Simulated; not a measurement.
# InP: single-point calculation

InP (P6₃mc, 8 atoms in the cell), computed with DFT, PBE, plane waves, PAW, no spin polarisation.

The structure derives from a Materials Project entry. Figures and captions count atoms from 1; the log counts them from 0 in places.

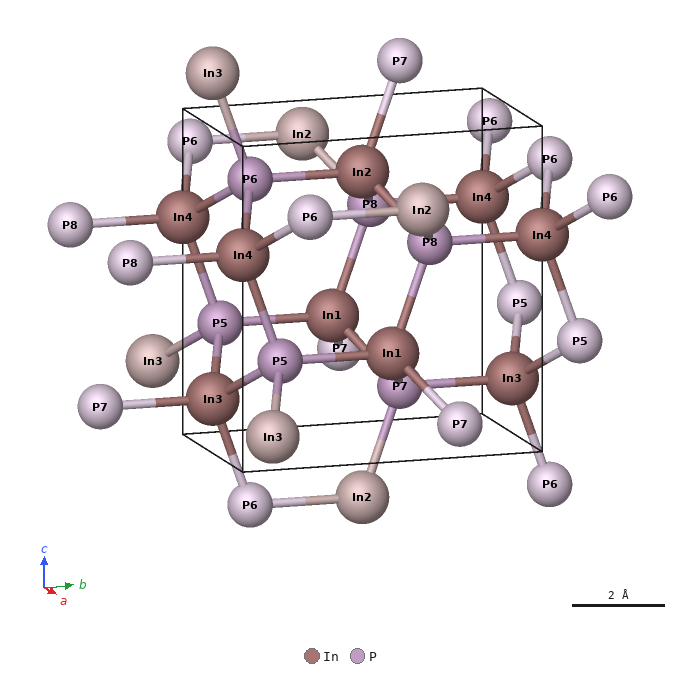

The structure as given in the input (ball-and-stick view of the cell of the calculation, seen slightly off an axis; neighbours outside the cell are drawn fainter; atoms are numbered from 1 in the order of the input). Near neighbours in the crystal (not all of them lie inside the picture): In has 4 P at 2.58 to 2.59 Å; P has 4 In at 2.58 to 2.59 Å.

Key numbers:

```tsv
quantity	value
outcome	converged
space group (tolerance 0.01 Å)	P6₃mc (186)
electrons treated	72
free energy	−25415.9904 eV
Fermi energy	6.672 eV
gap on the k-point mesh	0.50 eV
pressure	−0.01 GPa
largest force (length of the vector)	under 0.001 eV/Å
hardware	1 thread of Arm Neoverse V2, 256 GiB of memory available, shared host
wall time	79 s
peak memory	0.8 GiB
```

Remarks:

Settings chosen away from the usual ones: basis.xc_grid set to 2.

Input:
```yaml
crystal:
  lattice:
    - [-4.2074731333, 0.0, 0.0]
    - [0.0, 0.0, -6.9021160024]
    - [0.0, -7.2875572384, 0.0]
  atoms:
    - { symbol: In, position: [1.0, 0.499899987, 0.3333333333] }
    - { symbol: In, position: [0.5, 0.499899987, 0.8333333333] }
    - { symbol: In, position: [0.5, 0.999899987, 0.1666666667] }
    - { symbol: In, position: [1.0, 0.999899987, 0.6666666667] }
    - { symbol: P, position: [1.0, 0.125099013, 0.3333333333] }
    - { symbol: P, position: [0.5, 0.125099013, 0.8333333333] }
    - { symbol: P, position: [0.5, 0.625099013, 0.1666666667] }
    - { symbol: P, position: [1.0, 0.625099013, 0.6666666667] }
basis:
  ecutwfc: 420
  xc_grid: 2
kpoints:
  mp_grid: { grid: [10, 6, 6] }
hamiltonian:
  xc: pbe
scf:
  occupations: { method: gaussian, width: 0.01 }
output:
  forces: true
  eigenvalues: true
  stress: true
```

Launch command:
```bash
dft run input.yaml --threads 1 --pin off --max-ram 2560MiB --backend cpu --events-out ev --progress --plain --runs-dir out
```

The program's output:
```
Engine: dft, aarch64-unknown-linux-gnu
Pseudopotentials: kind: paw
Pseudopotential: In, paw, valence charge 13, recommended cutoff 420 eV (normal), In.paw
Pseudopotential: P, paw, valence charge 5, recommended cutoff 420 eV (normal), P.paw
Functional definition: PBE
  parameter kappa = 0.804
  parameter beta = 0.06672455060314922
  exchange = pbe_x(kappa = kappa, mu = beta*pi^2/3)
  correlation = pbe_c(beta = beta)
Crystal: 8 atoms, lattice volume = 211.634 Å³
Basis set: ecut = 420 eV, 4129 PW (Γ), exchange–correlation on 60×96×100 points (8 copies of the dense FFT grid, shifted against one another)
Bands: 44, of which v1, the nominal top of the filled ones, is band 36 counted from 1 (35 counted from 0)
Symmetry: 8 space group operations
Space group: P63mc (ITA 186), of the structure as read, at distance tolerance 6.0e-5 Å
k-points: 96 of 360 (time reversal used)
Non-local potential: In, projectors of the file, l = 0: 2, l = 1: 2, l = 2: 2, l = 3: 2
Non-local potential: P, projectors of the file, l = 0: 2, l = 1: 2, l = 2: 2
PAW form: soft (Blöchl's): semilocal exchange-correlation on the pseudo side does not see the compensation charge
PAW one-centre angular grid: In, 590 points (default); XC on 64 Gauss nodes
PAW one-centre angular grid: P, 110 points (default); XC on 64 Gauss nodes
Initial density: superposition of atomic densities (neutral atoms: chi_scale 0, normalization atom), corrected by the library's trained network
Initial wavefunctions: pseudopotential atomic-orbital guess
Functional: x = pbe(κ = 0.804, μ = 0.2195149727645171), c = pbe(β = 0.06672455060314922)
SCF iter   1: F=—  HF=-25415.996946 eV  |F-HF|=—  |Δ(HF+E_count)|=         —  Δρ=1.69e-3  dr2=1.31e-2  ethr=1.77e-3  ⟨swp⟩=8.9  Hψ=20522  notcnv=0
preconditioner: auto → Resta (q_TF=auto, 2.280 Å⁻¹)  ε∞=3.7  [insulator: Δε(μ)=0.486 eV  Ē_g=13.123 eV  σ=0.010 eV  W_gap=1.00  n_scr=38 (ndim 8)  ℏωp=21.7 eV  f_vac=0.038  D(μ)=0.00/eV (n_scr^D=0)  ε∞_Penn≈3.7]
SCF iter   2: F=—  HF=-25415.990381 eV  |F-HF|=—  |Δ(HF+E_count)|=   6.57e-3  Δρ=7.48e-4  dr2=2.30e-3  ethr=1.81e-5  ⟨swp⟩=3.2  Hψ=9702  notcnv=0  defer=338
SCF iter   3: F=—  HF=-25415.990248 eV  |F-HF|=—  |Δ(HF+E_count)|=   1.33e-4  Δρ=2.20e-4  dr2=1.64e-4  ethr=3.19e-6  ⟨swp⟩=2.0  Hψ=5718  notcnv=0  defer=242
automatic band count: iteration 3 solves 43 bands in place of 44: the levels show a gap, and the empty bands left out lie too high to hold charge; the band table lists the bands solved (type scf.n_extra_bands for more)
SCF iter   4: F=—  HF=-25415.990377 eV  |F-HF|=—  |Δ(HF+E_count)|=   1.29e-4  Δρ=8.39e-5  dr2=3.00e-5  ethr=2.27e-7  ⟨swp⟩=2.2  Hψ=5647  notcnv=0  defer=242
SCF iter   5: F=—  HF=-25415.990361 eV  |F-HF|=—  |Δ(HF+E_count)|=   1.62e-5  Δρ=1.77e-5  dr2=9.96e-7  ethr=4.17e-8  ⟨swp⟩=2.7  Hψ=7388  notcnv=0  defer=242
SCF iter   6: F=-25415.990364 eV  HF=-25415.990364 eV  |F-HF|=1.42e-7  |Δ(HF+E_count)|=   2.94e-6  Δρ=4.12e-6  dr2=4.24e-8  ethr=1.39e-10  ⟨swp⟩=11.8  Hψ=20698  notcnv=0
SCF 1 converged in 6 iterations: F = -25415.990364 eV  dr2 = 4.24e-8
  greatest PAW one-centre occupation: 0.981 electrons in one spin orbital (limit 2), on the In atom at site 1 (counted from 0), in its partial waves of l = 2
```

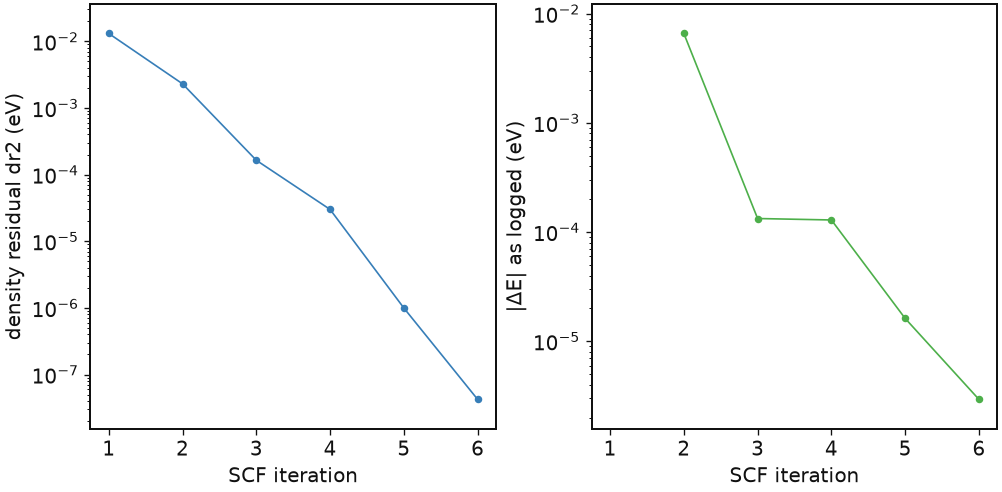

Convergence of the self-consistent field: density residual dr2 and size of the energy change against the SCF iteration. The residual falls at every step.

```
SCF converged after 6 iterations
Free energy (F): -25415.990364 eV
Harris-Foulkes:  -25415.990364 eV  (|F-HF|=1.42e-7)
Internal energy: -25415.990364 eV  (E = F + TS)
E sigma→0 (E₀):  -25415.990364 eV
Fermi energy:    6.671854 eV
--- Per-component energies (eV) ---
  E_band       = -244.701994
  E_kinetic    = 1248.951382
  E_local      = -5722.769295  (includes V_loc(G=0)·N_el)
  E_nonlocal   = 1605.255925
  E_hartree    = 2254.693217
  E_xc         = -1103.984652
  E_vxc        = -636.244566  (∫ρ·V_xc dr)
  E_paw        = -18900.711158  (= ΣΔE_a)
  E_vpaw       = -1249.284562  (= ΣTr[D̂ρ^β])
  E_aug_tail   = 0.000114  (compensation charges beyond the density's cutoff)
  E_ewald      = -4797.425896
  E_smearing   = -0.000000  (= −TS)
  E_closure    = 0.000000  (closes the sum)
  Σ components = -25415.990364   (vs F -25415.990364, Δ=0.00e0)
--- Forces (eV/Å), atoms counted from 1 ---
  atom   1  In    -0.00000000     0.00001060    -0.00028955
  atom   2  In    -0.00000000     0.00001060    -0.00028955
  atom   3  In    -0.00000000    -0.00001060    -0.00028955
  atom   4  In    -0.00000000    -0.00001060    -0.00028955
  atom   5  P      0.00000000     0.00005992     0.00029524
  atom   6  P      0.00000000     0.00005992     0.00029524
  atom   7  P      0.00000000    -0.00005992     0.00029524
  atom   8  P      0.00000000    -0.00005992     0.00029524
  max |Σ_I F_I| component: 2.28e-5 eV/Å
--- Stress (GPa, compression-positive) ---
       -0.017582       0.000000       0.000000
        0.000000      -0.019450       0.000000
        0.000000       0.000000       0.010906
  P = ⅓ Tr σ = -0.0087 GPa (-0.087 kbar)
--- Band table (eV; the first three rows and the last of 96) ---
  k-point 0: bands = ["-7.8663", "-7.8185", "-7.8152", "-7.7159", "-7.7107", "-7.7107", "-7.6917", "-7.6917", "-7.6815", "-7.6801", "-7.6401", "-7.6352", "-7.6197", "-7.6016", "-7.6016", "-7.5988", "-7.5796", "-7.5729", "-7.5729", "-7.5585", "-4.8149", "-3.2895", "-3.2423", "-2.6313", "0.8308", "0.9050", "1.6721", "3.1362", "4.2350", "4.6026", "5.4585", "5.4585", "5.4808", "6.3257", "6.4205", "6.4205", "6.9231", "7.5586", "8.2939", "8.8581", "10.0997", "10.3763", "10.3763"]
  k-point 1: bands = ["-7.8632", "-7.8187", "-7.8115", "-7.7192", "-7.7122", "-7.7077", "-7.6881", "-7.6879", "-7.6833", "-7.6811", "-7.6431", "-7.6392", "-7.6181", "-7.6029", "-7.6014", "-7.5976", "-7.5824", "-7.5749", "-7.5721", "-7.5598", "-4.7489", "-3.4876", "-3.1944", "-2.6104", "0.8579", "0.9385", "1.9700", "3.0590", "4.2975", "4.7993", "4.9536", "5.3436", "5.5352", "5.6294", "6.2604", "6.3503", "7.5950", "8.0216", "8.3330", "8.8646", "10.1751", "10.2196", "10.5084"]
  k-point 2: bands = ["-7.8542", "-7.8283", "-7.7924", "-7.7392", "-7.7053", "-7.7000", "-7.6886", "-7.6845", "-7.6780", "-7.6777", "-7.6517", "-7.6496", "-7.6148", "-7.6062", "-7.6000", "-7.5937", "-7.5891", "-7.5804", "-7.5699", "-7.5630", "-4.5560", "-3.8718", "-3.0593", "-2.6864", "0.9910", "1.0188", "2.6426", "3.0651", "4.0728", "4.4773", "4.6163", "5.0676", "5.2260", "5.6894", "6.0409", "6.1603", "8.2476", "8.4432", "8.6022", "8.8442", "10.1770", "10.3748", "10.8206"]
  k-point 95: bands = ["-7.8418", "-7.8418", "-7.8418", "-7.8418", "-7.6682", "-7.6682", "-7.6682", "-7.6682", "-7.6576", "-7.6576", "-7.6576", "-7.6576", "-7.5982", "-7.5982", "-7.5982", "-7.5982", "-7.5718", "-7.5718", "-7.5718", "-7.5718", "-2.9720", "-2.9720", "-2.9720", "-2.9720", "0.9191", "0.9191", "0.9191", "0.9191", "4.7168", "4.7168", "4.7168", "4.7168", "4.7744", "4.7744", "4.7744", "4.7744", "8.1668", "8.1668", "8.1668", "8.1668", "9.7432", "9.7432", "9.7432"]
```

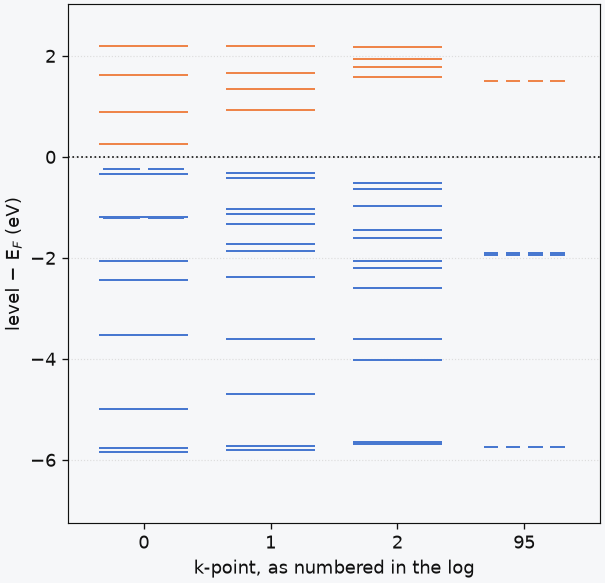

Kohn–Sham levels near the Fermi level (dotted) at the few k-points that the log prints; levels within 0.02 eV of each other stand side by side. Among these points the highest filled and lowest empty levels are 0.50 eV apart, which is the gap on the mesh.
